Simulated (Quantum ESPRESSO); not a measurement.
# Atomic motion in the optical modes of CaF₂

Fluorite (CaF₂) in the cubic space group Fm3̄m, a = 5.320 Å. Drawn is one of the zone-centre modes. The arrows give direction and relative size of each atom's displacement. Modes computed with LDA in Quantum ESPRESSO (a plane-wave cutoff of 1252 eV and 8 × 8 × 8 k-points), at the computed lattice constants.

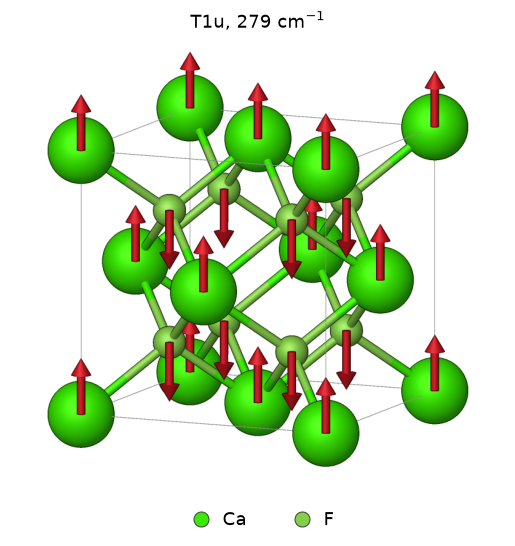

The T1u mode at 279 cm⁻¹ is threefold, so the motion can also point elsewhere; in it F has 51 % of the kinetic energy. It absorbs infrared light. For polar vibrations these are the transverse frequencies; the longitudinal partner, which the crystal's own electric field lifts, lies higher.

Wall times in the study that this comes from, which may hold more runs than are used here (LDA, CaF2, 3 atoms, k-mesh 8×8×8, cutoff 92 Ry), on shared hosts:

| program | run | hardware | wall time |
| --- | --- | --- | --- |
| Quantum ESPRESSO's pw.x | SCF | 4 MPI ranks of Arm Neoverse V1 | 14 s |
| Quantum ESPRESSO's ph.x | phonons by linear response | 4 MPI ranks of Arm Neoverse V1 | 4.6 min |
| Quantum ESPRESSO's dynmat.x | zone-centre modes, IR and Raman | 1 thread of Arm Neoverse V1 | 0.46 s |

Each time is that of one step. Some steps read the files of earlier runs, which need not all be listed here.

[This study's Quantum ESPRESSO runs used version 7.5.]
